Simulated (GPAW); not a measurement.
# The Li K edge of LiAg beside the emission into the same level

LiAg in the cubic space group Pm3̄m, with a = 3.168 Å. Nearest to the absorbing atom are eight Ag at 2.74 Å and six Li at 3.17 Å. The Li K edge was computed with LDA in GPAW, from dipole transitions into the empty bands. The core level stays filled, so the final states are those of the ground state. Each line is drawn as a Gaussian of 0.9 eV full width that widens to 3.5 eV at 25 eV.

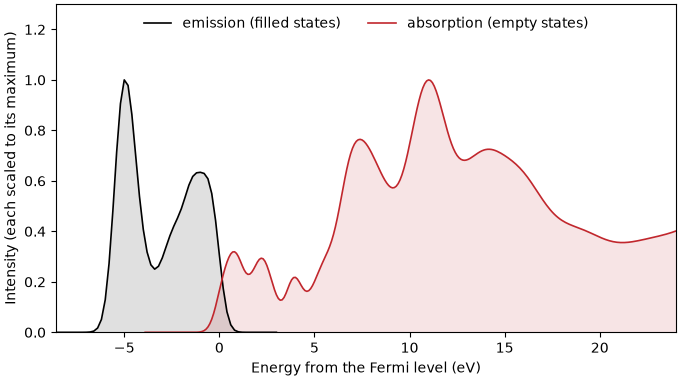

The emission is strongest 4.9 eV below the Fermi level, the absorption 11.0 eV above it. There is no gap on the mesh used, so the filled and empty parts meet. Both parts show the p character at the Li atom: emission that of the filled bands, absorption that of the empty ones. Such bands belong to the neighbours as well. The missing core hole would change the absorption, in the first few eV most of all.

Wall times of the underlying runs (GPAW, LDA, LiAg, 2 atoms, cutoff 500 eV), all on 4 MPI ranks of Arm Neoverse V2, shared host:

| run | k-mesh | spectrum's k-mesh | empty bands | wall time |
| --- | --- | --- | --- | --- |
| SCF | 8×8×8 | – | – | 3.8 s |
| core-level spectrum | 11×11×11 | 10×10×10 | 22 | 21 s |
